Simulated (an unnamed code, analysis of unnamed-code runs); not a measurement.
# Al2O3 (R-3c): V_O, q = +2, part 2 of 2

Aim: the structure, spin and electronic states of V_O in Al2O3 (R-3c) with charge +2. The model is a cell of 80 host atoms with 1 O taken out.

unnamed code; plane-wave PAW DFT, PBE; relaxation and single points of a defect supercell at fixed charge in a uniform background.

So far: Set-up; Relaxation, PBE.

**3. Levels and charges at this geometry**

Level of this step: plane-wave PAW DFT, PBE; single point of a charged defect supercell on the structure relaxed with PBE; PAW set soft_1 (unnamed code).

This run also reports how far each state near the gap is spread.

File qp2.point/input.yaml:

```yaml
crystal:
  checkpoint: "../qp2.relax_smeared.run"
  host: checkpoint
total_charge: 2
basis:
  ecutwfc: 420
  xc_grid: 2
hamiltonian:
  xc: pbe
  pseudopotentials: { kind: paw, paw: { folder: soft_1 } }
kpoints:
  mp_grid: { grid: [1, 1, 1] }
scf:
  occupations: { method: fermi_dirac, width: 0.01 }
  max_iter: 60
output:
  forces: true
  eigenvalues: true
  charged_corrections:
    epsilon: [3.29, 3.29, 3.26]
    static_epsilon: [9.66, 9.66, 11.75]
    defect_position: [0.625, 0.278075, 0.471925]
  eigenstates: { localisation: true }
  populations: true
  band_densities: [{ bands: [v1, v1] }, { bands: [c1, c1] }]
  write_density: true
  write_potential: true
  volumetric_format: npy
  elf: true
checkpoint:
  read: "../qp2.relax_smeared.run"
  write: "../qp2.point.run"
  compress: false
  write_wavefunctions: false
  write_every: 100000
```

Command:

```console
> dft run input.yaml --threads 4 --pin off --max-ram 11304MiB --backend cpu --events-out ev --progress --plain --runs-dir out
```

Numbers of over 12 decimals in the logs are rounded to 6 here.

The log of the run:

```text
[...]
crystal.checkpoint: the structure is that of <dir>, a `relax` run, at its step 6: its result, under pbe at a charge of 2 e; 79 atoms read, 0 with a starting moment; crystal.structure_sha256 for this input is
[...]
Crystal: 79 atoms, lattice volume = 700.532 Å³
Basis set: ecut = 420 eV, 13721 PW (Γ), exchange–correlation on 144×144×144 points (8 copies of the dense FFT grid, shifted against one another)
Bands: 267, of which v1, the nominal top of the filled ones, is band 188 counted from 1 (187 counted from 0)
Symmetry: 1 space group operations
[...]
k-points: 1
[...]
SCF iter   1: F=—  HF=-44005.561838 eV  |F-HF|=—  |Δ(HF+E_count)|=         —  Δρ=2.34e-6  dr2=4.87e-8  ethr=4.10e-11  ⟨swp⟩=4.0  Hψ=632  notcnv=0
[...]
SCF iter   2: F=-44005.561838 eV  HF=-44005.561838 eV  |F-HF|=1.32e-8  |Δ(HF+E_count)|=   1.52e-8  Δρ=1.46e-6  dr2=2.14e-8  ethr=1.30e-11  ⟨swp⟩=7.0  Hψ=1181  notcnv=0
SCF 1 converged in 2 iterations: F = -44005.561838 eV  dr2 = 2.14e-8
[...]
SCF converged after 2 iterations
Free energy (F): -44005.561838 eV
[...]
Internal energy: -44005.561838 eV  (E = F + TS)
E sigma→0 (E₀):  -44005.561838 eV
Fermi energy:    9.093654 eV
[...]
--- Forces (eV/Å), atoms counted from 1 ---
  atom   1  Al     0.00242576    -0.00270944     0.00867343
  atom   2  Al    -0.00086328     0.00124920     0.00829767
  [... 13 atoms left out ...]
  atom  16  O     -0.00139767    -0.00094364     0.00110399
  [... 1 atom left out ...]
  atom  18  O     -0.00542907     0.00189928    -0.00304249
  [... 22 atoms left out ...]
  atom  41  Al    -0.00053899     0.00198406    -0.00710991
  [... 3 atoms left out ...]
  atom  45  O      0.00090278     0.00010288    -0.00260760
  [... 6 atoms left out ...]
  atom  52  Al    -0.00071895     0.00111434     0.00157234
  atom  53  Al     0.00048090     0.00041173    -0.00191499
  [... 2 atoms left out ...]
  atom  56  O     -0.00043953    -0.00010655     0.00149209
  atom  57  O      0.00082462     0.00499685     0.00189415
  [... 21 atoms left out ...]
  atom  79  O      0.00033866     0.00083800    -0.00102772
  max |Σ_I F_I| component: 5.63e-5 eV/Å
[...]
F Makov-Payne    = n/a  (the rows are of the electrons' constant alone; dft place-levels tells what screens the charge)
[...]
--- Band table (eV) ---
[...]
--- Löwdin populations: 79 sites ---
  site symbol       q [e]
     0     Al      1.6982
     1     Al      1.6927
  [... 13 atoms left out ...]
    15      O      6.7644
  [... 1 atom left out ...]
    17      O      6.7602
  [... 22 atoms left out ...]
    40     Al      1.6927
  [... 3 atoms left out ...]
    44      O      6.7795
  [... 6 atoms left out ...]
    51     Al      1.6872
    52     Al      1.6872
  [... 2 atoms left out ...]
    55      O      6.7795
    56      O      6.7602
  [... 21 atoms left out ...]
    78      O      6.7645
  spilling = 0.007487 (of n_electrons = 376.000000)
--- Band densities, each state counted as filled ---
  window                                       electrons  max residual (eV)  cut levels
  bands: [v1, v1]                               2.000000             1.1e-9           0
  bands: [c1, c1]                               2.000000             1.4e-4           0
```

Elapsed: 3.9 s, on 4 threads of Arm Neoverse V2, shared host; peak memory 0.86 GiB.

States next to the filling edge at the first k-point, on the run's own zero (eigenstates.tsv). The participation number counts the atoms that a state is spread over, of 79; bands count from 0.

| spin | band | energy (eV) | occupation | participation | largest share on | share |
| --- | --- | --- | --- | --- | --- | --- |
| both | 182 | 7.017 | 2.00 | 30.1 | O28 | 0.08 |
| both | 183 | 7.048 | 2.00 | 23.8 | O66 | 0.10 |
| both | 184 | 7.050 | 2.00 | 21.0 | O36 | 0.12 |
| both | 185 | 7.164 | 2.00 | 44.0 | O36 | 0.04 |
| both | 186 | 7.181 | 2.00 | 41.3 | O58 | 0.04 |
| both | 187 | 7.219 | 2.00 | 42.5 | O19 | 0.04 |
| both | 188 | 10.968 | 0.00 | 13.3 | Al2 | 0.15 |
| both | 189 | 13.472 | 0.00 | 75.6 | Al41 | 0.02 |
| both | 190 | 14.541 | 0.00 | 9.3 | Al2 | 0.21 |
| both | 191 | 15.083 | 0.00 | 16.0 | Al53 | 0.12 |
| both | 192 | 15.354 | 0.00 | 38.8 | O45 | 0.06 |

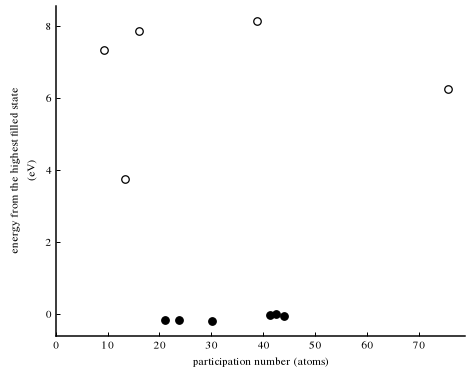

States next to the filling edge at the first k-point: energy against spread. Filled marks are occupied, open marks empty.

Under PBE at the zone centre alone, the highest filled state is spread over 42 of 79 atoms, and the lowest empty one, 3.75 eV above it, is spread over 13 of 79 atoms.

Valence electrons by atom (Löwdin), nearest atoms first, with the excess over far atoms of the same element, which can also hold differences between inequivalent host sites (the log counts sites from 0):

| atom | distance from the centre (Å) | electrons | excess |
| --- | --- | --- | --- |
| Al41 | 2.17 | 1.693 | -0.014 |
| Al2 | 2.18 | 1.693 | -0.014 |
| Al53 | 2.18 | 1.687 | -0.020 |
| Al52 | 2.18 | 1.687 | -0.020 |
| O79 | 2.44 | 6.764 | -0.016 |
| O16 | 2.45 | 6.764 | -0.016 |
| O57 | 2.58 | 6.760 | -0.020 |
| O18 | 2.59 | 6.760 | -0.020 |

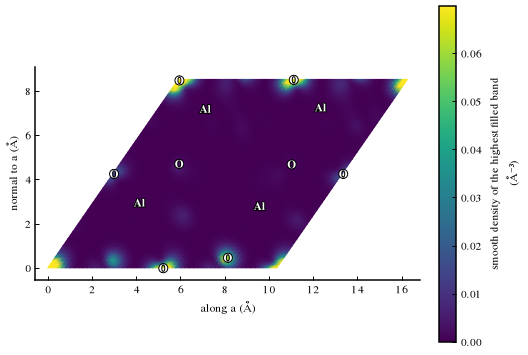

Smooth density of the highest filled band in the ac plane at fractional y = 0.278, through the centre, with atoms of Al and O within 0.45 Å of it.

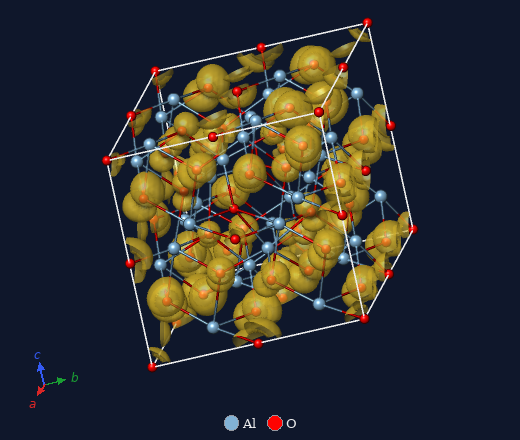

Surface of smooth density of the highest filled band = 0.0089 Å⁻³, which holds about 70 % of the integral of its size. Bonds to atoms that aren't drawn are left out.

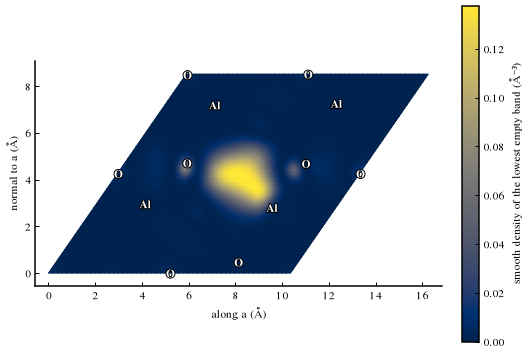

Smooth density of the lowest empty band in the ac plane at fractional y = 0.278, through the centre, with atoms of Al and O within 0.45 Å of it.

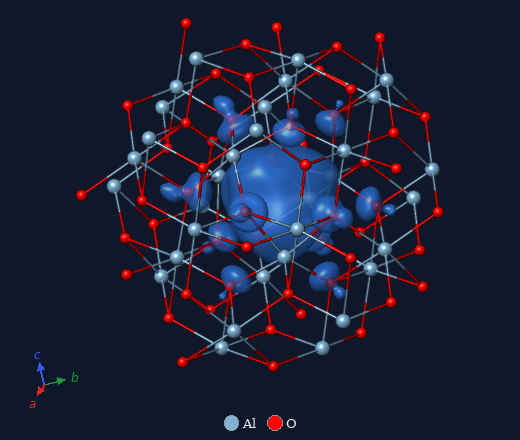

Surface of smooth density of the lowest empty band = 0.018 Å⁻³, which holds about 70 % of the integral of its size. Atoms within 5.5 Å of the centre are drawn.

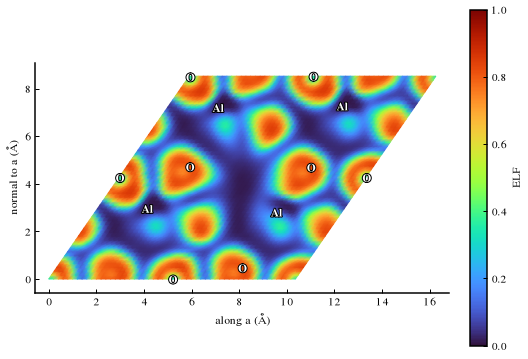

ELF in the ac plane at fractional y = 0.278, through the centre, with atoms of Al and O within 0.45 Å of it. It is the smooth field of the valence electrons, not physical close to the nuclei.

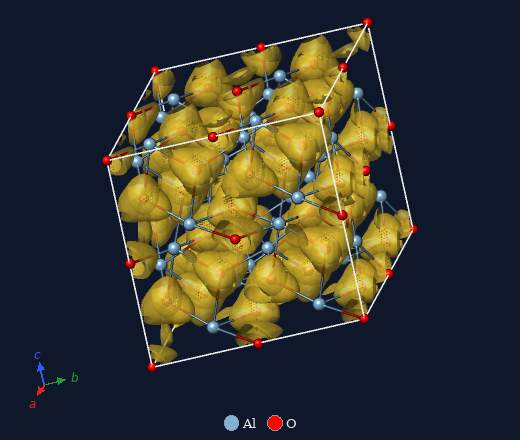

Surface of ELF = 0.79. Bonds to atoms that aren't drawn are left out.

From the caveats of place-levels on the PBE run of this state at the zone centre alone, each cut to its opening words:

- charge +2: it parts from the run at its places by a charge that spreads by about 1.4 Å along one vector (1.4 Å or more is wide), by its potential at epsilon [3.29, 3.29, [...]
- charge +2: its only k-point is the zone centre, where a defect's energies can be off by tenths of an eV or more
- charge +2: its displacements don't fall off away from the defect: farther atoms stand 0.017 Å off the host's places

**4. Outcome**

- charge: +2
- total moment: none, the run has no spin polarisation
- energy gained in the first finished relaxation of this state as set up: 4.72 eV, from the randomly displaced start
- largest displacement from the ideal sites: 0.30 Å
- atoms nearest to the centre: Al 2.17, Al 2.18, Al 2.18, Al 2.18, O 2.44, O 2.45 Å
- highest filled state at the first k-point: spread over 42 of 79 atoms
- lowest empty state at the first k-point: 3.75 eV above it, spread over 13 of 79 atoms

What this shows: At charge +2 the cell relaxes by 4.72 eV from its start (a figure that depends in part on that start) in its first finished relaxation; after the last one (PBE) atoms stand up to 0.30 Å from the ideal sites; at the first k-point the highest filled state is spread over 42 of 79 atoms and the lowest empty one lies 3.75 eV above it. place-levels (PBE) holds charge +2 at 0 μB, and puts (+2/+1) at 2.24 eV above the valence top, with a gap of 5.85 eV. The energy fell by 4.725 eV from the randomly displaced start; against the sites as typed, Al2 ends farthest off, by 0.30 Å, once the mean shift is taken out. Against a neutral run at the same places, place-levels reads the difference in charge as wide (1.43 Å where it is widest against the cell, wide from 1.37 Å); the carrier so read can be that of either run. Limits: sampling at the zone centre alone can move energies of charged and open-shell states by tenths of an eV or more in cells of this size; PBE makes the gap too small and tends to spread out bound carriers.

[Logs are printed without paths, hosts, clocks, repeated set-up lines and the standing remarks that a program may print on its own settings, such as how far it seeks lower states.]

[Hosts, paths, dates, database ids (printed as entryN), source tags and the programs' standing remarks are cut or masked in the printed files.]

[A defect's name tells the site on which it was built; relaxed atoms can leave that site.]

[For some hosts the program warned that the k-mesh of the response run may be too coarse for force constants and the static dielectric constant; such warnings are not shown here.]
